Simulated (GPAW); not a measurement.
## AlP: what the settings do to the optical spectrum

How far do the settings move the optical read-outs of AlP? The cell comes from an older database entry, whose edges can differ from later determinations, mostly by under a per cent.

Main program and level: GPAW 26.7.0; DFT, PBE, plane-wave PAW (GPAW data sets), scalar-relativistic, RPA, optical limit.

The database entry behind the starting cell differs from later determinations by our own check (0.1 to 0.3 % short, probably kX units), so it need not match the best structure at ambient conditions.

**1. The starting structure**

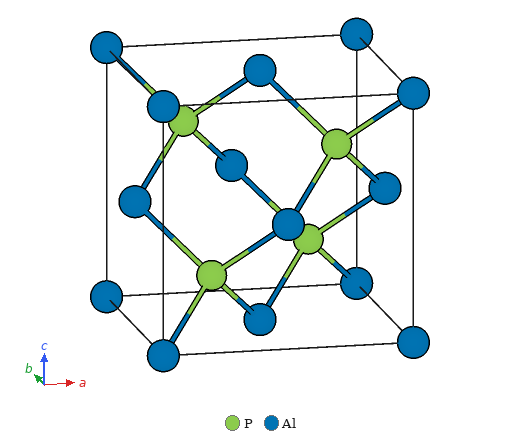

The starting structure, seen slightly off an axis (phosphorus green, aluminium blue). This picture shows the conventional cell, with its axes. Bonds to atoms that aren't drawn are left out. Some periodic images of atoms are drawn too.

**2. Ground state**

First the ground state: is it a metal or has it a gap?

This step: DFT, PBE, plane-wave PAW (GPAW data sets), scalar-relativistic, ground state (GPAW 26.7.0).

Input file gs.py:

```python
from ase import Atoms
from ase.dft.bandgap import bandgap
from gpaw import GPAW, PW, FermiDirac

atoms = Atoms(['P', 'Al'],
              cell=[[0.000000000000, 2.725500000000, 2.725500000000],
                    [2.725500000000, 0.000000000000, 2.725500000000],
                    [2.725500000000, 2.725500000000, 0.000000000000]],
              scaled_positions=[[0.750000000000, 0.750000000000, 0.750000000000],
                                [0.000000000000, 0.000000000000, 0.000000000000]],
              pbc=[True, True, True])
atoms.calc = GPAW(mode=PW(500), xc='PBE', kpts={'size': (7, 7, 7), 'gamma': True},
                  occupations=FermiDirac(0.05), maxiter=150, txt='gs.txt')
print('energy (eV)', atoms.get_potential_energy())
print('Fermi level (eV)', atoms.calc.get_fermi_level())
print('valence electrons', atoms.calc.get_number_of_electrons())
print('gap (eV)', bandgap(atoms.calc, output=None)[0])
print('direct gap (eV)', bandgap(atoms.calc, direct=True, output=None)[0])
atoms.calc.write('gs.gpw')
```

The run is started by

```console
OMP_NUM_THREADS=1 python gs.py
```

Numbers of over 12 decimals in the logs are rounded to 6 here.

Log:

```text
__  _  _
 | _ |_)|_||  |
 |__||  | ||/\| - 26.7.0

Versions:
  Python: 3.12.14
  ASE:    3.29.0
  Numpy:  2.5.5
  Scipy:  1.18.1
  Libxc:  7.0.0

Input parameters:
  mode=PW(ecut=500.0),
  kpts=MonkhorstPack(size=(7, 7, 7), gamma=True),
  maxiter=150,
  occupations=Occupations(name='fermi-dirac', width=0.05, fixmagmom=False),
  xc=XC(name='PBE')

Diagonalizing LCAO Hamiltonian
Converting LCAO to pw mode

[...]
|          6 |         8.862 |     0.000 |
|          7 |         8.862 |     0.000 |

Gap: 1.696 eV
Transition (v -> c):
  (s=0, k=0, n=3, [0.00, 0.00, 0.00]) -> (s=0, k=16, n=4, [0.43, 0.43, 0.00])
Direct/indirect transitions are different
Direct gap: 3.343 eV
Transition at: (s=0, k=0, n=3, [0.00, 0.00, 0.00])

--- standard output ---
energy (eV) -10.323186
Fermi level (eV) 5.133052
valence electrons 8.0
gap (eV) 1.696117
direct gap (eV) 3.343276
[key lines of the parts left out:]
Converged in 8 steps
Free energy:     -10.323186
dipole moment: (-6.402293, -6.402293, -6.402293)  # |e|*Ang
```

The job ended after 2.8 s (1 thread of Arm Neoverse V2, shared host; peak memory 0.13 GiB).

Numbers from this step:

| Property | Result |
| --- | --- |
| energy | -10.32 eV |
| Fermi energy | 5.133 eV |
| gap on the k-mesh | 1.696 eV |
| direct gap on the mesh | 3.343 eV |
| electrons | 8 |

There is a gap, 1.70 eV on this mesh (points off the mesh can give less), so no carriers' term is needed.

**3. Bands for the response**

At the fixed density, many empty bands are solved on the mesh of the response, since the spectrum sums over them.

This step: DFT, PBE, plane-wave PAW (GPAW data sets), scalar-relativistic, bands at fixed density (GPAW 26.7.0).

Input file nscf.py:

```python
from ase.dft.bandgap import bandgap
from gpaw import GPAW, FermiDirac

calc = GPAW('gs.gpw').fixed_density(kpts={'size': (11, 11, 11), 'gamma': True}, nbands=32, convergence={'bands': 26},
                                    occupations=FermiDirac(0.001), txt='nscf.txt')
print('gap (eV)', bandgap(calc, output=None)[0])
print('direct gap (eV)', bandgap(calc, direct=True, output=None)[0])
print('top band over the Fermi level (eV)', min(calc.get_eigenvalues(kpt=k)[25] for k in range(len(calc.get_ibz_k_points()))) - calc.get_fermi_level())
calc.write('full.gpw', mode='all')
```

The run is started by

```console
OMP_NUM_THREADS=1 python nscf.py
```

Log:

```text
Diagonalizing LCAO Hamiltonian
Converting LCAO to pw mode
convergence criteria:
- Maximum integral of absolute [eigenst]ate change: 4e-08 eV^2 / valence electron
maximum number of iterations: 150

SCF iterations
|iter     |      energy | eigst |  dens |
|iter:   1||             | +3.48 |       |
|iter:   2||             | +1.73 |       |
|iter:   3||             | -0.47 |       |
[...]
|iter:   7||             | -6.39 |       |
|iter:   8||             | -7.39 |       |
|iter:   9||             | -8.00c|       |
SCF steps: 9
  __  _  _
 | _ |_)|_||  |
 |__||  | ||/\| - 26.7.0

Versions:
  Python: 3.12.14
  ASE:    3.29.0
  Numpy:  2.5.5
  Scipy:  1.18.1
  Libxc:  7.0.0

Input parameters:
  mode=PW(ecut=500.0),
  convergence={'bands': 26},
  gpts=array([20, 20, 20]),
  kpts=MonkhorstPack(size=(11, 11, 11), gamma=True),
  maxiter=150,
  nbands=32,
  occupations=Occupations(name='fermi-dirac', width=0.001, fixmagmom=False),
  parallel={},
  xc=XC(name='PBE')

--- standard output ---
gap (eV) 1.619547
direct gap (eV) 3.343276
top band over the Fermi level (eV) 28.507079
```

Elapsed: 19 s, on 1 thread; peak memory 0.17 GiB.

Read-outs, printed or worked out from the files:

| Item | Value |
| --- | --- |
| gap on the k-mesh | 1.620 eV |

**4. Dielectric function, RPA**

Local fields let the induced charge screen the field inside the cell, which as a rule lowers ε, most along directions where the density is uneven.

This step: DFT, PBE, plane-wave PAW (GPAW data sets), scalar-relativistic, RPA, optical limit (GPAW 26.7.0).

Input file df.py:

```python
from gpaw.response.df import DielectricFunction

df = DielectricFunction('full.gpw', frequencies={'type': 'nonlinear', 'domega0': 0.03, 'omega2': 8},
                        ecut=60,
                        eta=0.15,
                        nbands=26,
                        txt='df.txt')
for direction in ['x']:
    df.get_dielectric_function(xc='RPA', direction=direction, filename=f'df_{direction}.csv')
```

The run is started by

```console
OMP_NUM_THREADS=1 python df.py
```

Log:

```text
Using integrator: PointIntegrator
NonLinearFrequencyDescriptor(from 0.000 to 45.181 eV, 452 points)
Nonperiodic BCs:  [False False False]
Using integrator: PointIntegrator
NonLinearFrequencyDescriptor(from 0.000 to 45.181 eV, 452 points)
Nonperiodic BCs:  [False False False]

Calculating chi0 body with:
    Ground state adapter containing:
    Number of spins: 1
    Number of kpoints: 1331
    Number of irreducible kpoints: 56
    Number of completely occupied states: 4
    Number of partially occupied states: 4

    Linear response parametrization:
    q_c: [0.0, 0.0, 0.0]
[...]
Calculating chi0 optical extensions with:
    Ground state adapter containing:
    Number of spins: 1
    Number of kpoints: 1331
    Number of irreducible kpoints: 56
    Number of completely occupied states: 4
    Number of partially occupied states: 4

    Linear response parametrization:
    Number of frequency points: 452
    Planewave cutoff: 60.0
    Number of bands: 26
    Number of planewaves: 51
    Broadening (eta): 0.15
Integrating chi0 head and wings.

Symmetries of q_c:
    Direct symmetries (Uq -> q): 24
    Indirect symmetries (TUq -> q): 24
In total 48 allowed symmetries.

56 groups of equivalent kpoints. 95.792637% reduction.

Integral kind: spectral function wings
```

Wall time 3.3 s (1 thread); peak memory 0.25 GiB.

Read-outs, printed or worked out from the files:

| Property | Result |
| --- | --- |
| electronic dielectric constant ε∞, mean over x, y and z (by symmetry where fewer were run) | 7.527 |
| main peak of Im epsilon, first axis | 4.522 eV |
| centre of weight of the strongest loss peak in the window | 16.71 eV |

Values under the direct gap are tails of Lorentzian lines. The Im ε, E ∥ x by photon energy; read off at these points:

```csv
photon energy (eV),"Im ε, E ∥ x"
0.0,0
1.0,0.0870
2.0,0.245
3.0,0.883
4.0,11.1
4.5,20.2
5.0,15.8
5.7,13.9
6.0,8.04
7.0,4.57
8.0,4.13
9.0,2.27
10.0,1.66
11.0,1.09
12.0,0.905
13.0,0.508
14.0,0.487
15.0,0.362
16.0,0.311
17.0,0.351
18.0,0.250
19.0,0.199
20.0,0.143
21.0,0.119
```

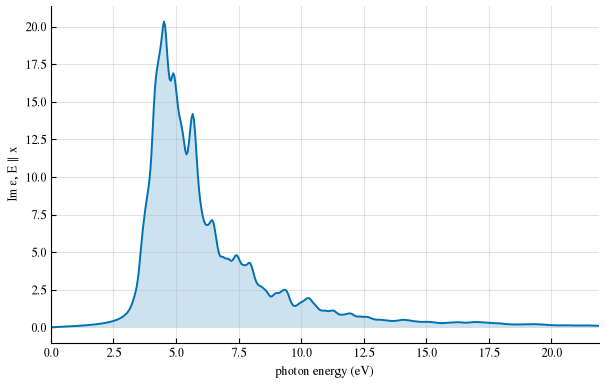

Im ε, E ∥ x, plotted against photon energy.

**5. ALDA kernel**

The adiabatic LDA kernel adds short-range exchange and correlation to the response; in crystals it binds no excitons.

This step: DFT, PBE, plane-wave PAW (GPAW data sets), scalar-relativistic, linear-response TDDFT with the ALDA kernel, optical limit (GPAW 26.7.0).

df.py: that of step 4 with these lines changed.

```diff
@@ -8,2 +8,2 @@
 for direction in ['x']:
-    df.get_dielectric_function(xc='RPA', direction=direction, filename=f'df_{direction}.csv')
+    df.get_dielectric_function(xc='ALDA', direction=direction, filename=f'df_{direction}.csv')
```

The run is started by

```console
OMP_NUM_THREADS=1 python df.py
```

Log:

```text
Using integrator: PointIntegrator
NonLinearFrequencyDescriptor(from 0.000 to 45.181 eV, 452 points)
Nonperiodic BCs:  [False False False]
Using integrator: PointIntegrator
NonLinearFrequencyDescriptor(from 0.000 to 45.181 eV, 452 points)
Nonperiodic BCs:  [False False False]

Calculating chi0 body with:
    Ground state adapter containing:
    Number of spins: 1
    Number of kpoints: 1331
    Number of irreducible kpoints: 56
    Number of completely occupied states: 4
    Number of partially occupied states: 4

    Linear response parametrization:
    q_c: [0.0, 0.0, 0.0]
[...]
Calculating chi0 optical extensions with:
    Ground state adapter containing:
    Number of spins: 1
    Number of kpoints: 1331
    Number of irreducible kpoints: 56
    Number of completely occupied states: 4
    Number of partially occupied states: 4

    Linear response parametrization:
    Number of frequency points: 452
    Planewave cutoff: 60.0
    Number of bands: 26
    Number of planewaves: 51
    Broadening (eta): 0.15
Integrating chi0 head and wings.

Symmetries of q_c:
    Direct symmetries (Uq -> q): 24
    Indirect symmetries (TUq -> q): 24
In total 48 allowed symmetries.

56 groups of equivalent kpoints. 95.792637% reduction.

Integral kind: spectral function wings
```

The job ended after 4.1 s (1 thread; peak memory 0.41 GiB).

Numbers from this step:

| Quantity | Value |
| --- | --- |
| electronic dielectric constant ε∞, mean over x, y and z (by symmetry where fewer were run) | 8.026 |
| main peak of Im epsilon, first axis | 4.500 eV |
| centre of weight of the strongest loss peak in the window | 16.84 eV |

The runs together. The Im ε by photon energy; read off at these points:

```csv
photon energy (eV),base run,ALDA kernel
0.0,0,0
1.0,0.0870,0.0976
2.0,0.245,0.277
3.0,0.883,1.03
4.0,11.1,13.6
4.5,20.2,22.8
5.0,15.8,16.5
5.7,13.9,13.8
6.0,8.04,7.78
7.0,4.57,4.65
8.0,4.13,3.90
9.0,2.27,2.26
10.0,1.66,1.64
11.0,1.09,1.01
12.0,0.905,0.808
13.0,0.508,0.461
14.0,0.487,0.454
15.0,0.362,0.342
16.0,0.311,0.306
17.0,0.351,0.304
18.0,0.250,0.202
19.0,0.199,0.168
20.0,0.143,0.116
21.0,0.119,0.102
```

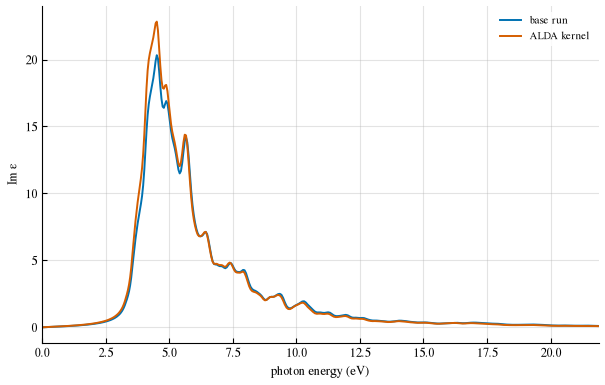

Im ε against photon energy.

ε∞ goes from 7.53 to 8.03, the main peak goes from 4.52 to 4.50 eV and the centre of weight of the strongest loss peak goes from 16.7 to 16.8 eV, at about the same cost with the bands' step included (this step alone took 4.1 s, against 3.3 s).

**6. What came out**

```
electronic dielectric constant ε∞, mean over x, y and z (by symmetry where fewer were run) (RPA) : 7.53
main peak of Im epsilon, first axis                                                              : 4.52 eV
centre of weight of the strongest loss peak in the window, first axis                            : 16.7 eV
```

What this shows: ε∞ moves in “ALDA kernel” (+7 %). On the mesh the gap is 1.62 eV and the least direct gap 3.34 eV, so on this mesh the band edges lie at different points. In the base spectrum excitons and phonon-assisted transitions are missing; PBE gaps are as a rule too small, which pulls the onset down and ε∞ up. The sum runs over mesh points, so small or evenly spaced maxima can still be ripples of the mesh.

[Machine, clock and banner lines and Python warnings are left out of the logs.]

[Logs are printed without paths, hosts, clocks, repeated set-up lines and the standing remarks that a program may print on its own settings, such as how far it seeks lower states.]

[Hosts, paths, dates, database ids (printed as entryN), source tags and the programs' standing remarks are cut or masked in the printed files.]
